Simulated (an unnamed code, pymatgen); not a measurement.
# Lattice constants of CaMg₂: measured and computed

CaMg₂ (space group P6₃/mmc, No. 194); a = 6.261 Å and c = 10.157 Å, as measured (doi:10.1021/ic020596m). The cell and the atoms were relaxed at zero pressure with three functionals in the unnamed code.

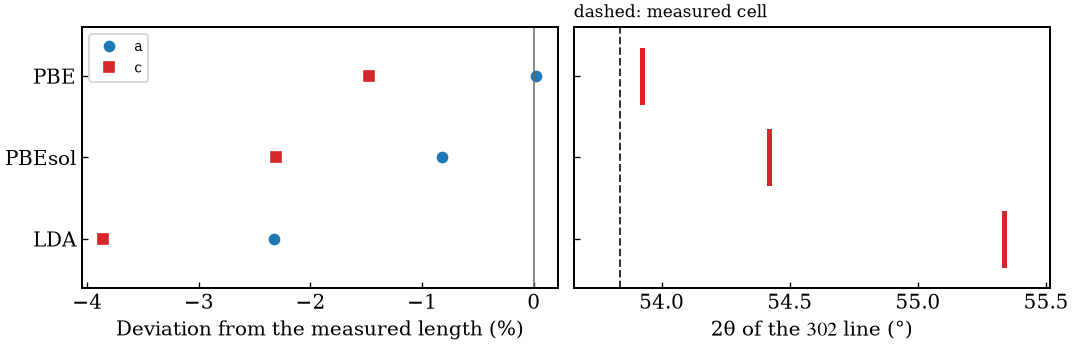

The volume deviates by −8.3 % with LDA, the smallest cell, to −1.4 % with PBE, the largest. LDA, PBEsol and PBE follow in their usual order: LDA binds most strongly, PBE least. Measured against experiment, every functional gives a smaller c/a, by 1.4 % or more. That can be an error that they share or lie with the measured cell, its temperature for one. In a powder pattern that matters: with Cu Kα radiation (1.5418 Å) the (302) line stands at 53.84° for the measured cell and between 53.92° and 55.34° for the computed ones. The computed cells leave out thermal expansion and zero-point motion, which usually make a real cell slightly larger; it was measured at 293 K.

| functional | a (Å) | c (Å) | volume (%) |
| --- | --- | --- | --- |
| measured | 6.261 | 10.157 |  |
| LDA | 6.116 | 9.766 | −8.3 |
| PBEsol | 6.210 | 9.923 | −3.9 |
| PBE | 6.263 | 10.007 | −1.4 |

Wall times of the underlying runs (CaMg2), all on 4 threads of Arm Neoverse V1, shared host:

| program | run | level | atoms | k-mesh | cutoff | wall time |
| --- | --- | --- | --- | --- | --- | --- |
| pymatgen | X-ray powder pattern | – | – | – | – | 1.8 s |
| unnamed code | cell relaxation | PBEsol | 12 | 6×6×4 | 420 eV | 34 s |
| unnamed code | cell relaxation | LDA | 12 | 6×6×4 | 420 eV | 27 s |
| unnamed code | cell relaxation | PBE | 12 | 6×6×4 | 420 eV | 29 s |
